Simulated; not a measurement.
# How the atoms sit in YbBi₂ClO₄

YbBi₂ClO₄ in the tetragonal space group P4/mmm, with a = 3.879 Å and c = 9.082 Å. This is the relaxed structure, by PBE.

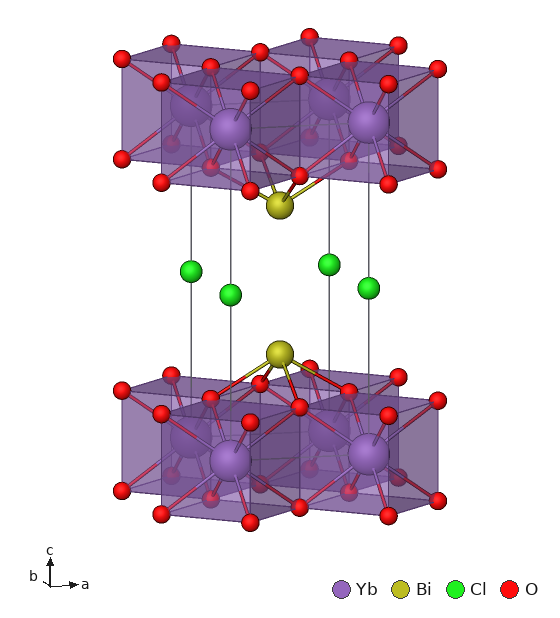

The Yb atoms sit inside the shaded polyhedra. The frame is the conventional cell. Atoms beyond the cell are drawn where they complete the neighbours of those inside.

Each Yb has eight O neighbours, 2.38 Å away, at the corners of a regular cube. Each Bi has four O neighbours, 2.24 Å away. The YbO₈ cubes share edges with one another. Each O is bound to two Bi and two Yb.

The conventional cell holds 1 formula unit in 136.6 Å³, which makes a density of 8.39 g/cm³.

Measured cost: 88 s on 8 threads of Intel Xeon at 2.70GHz, shared host (cell relaxation, PBE, spin-polarised, YbBi2ClO4, 8 atoms, k-mesh 6×6×4, cutoff 420 eV).
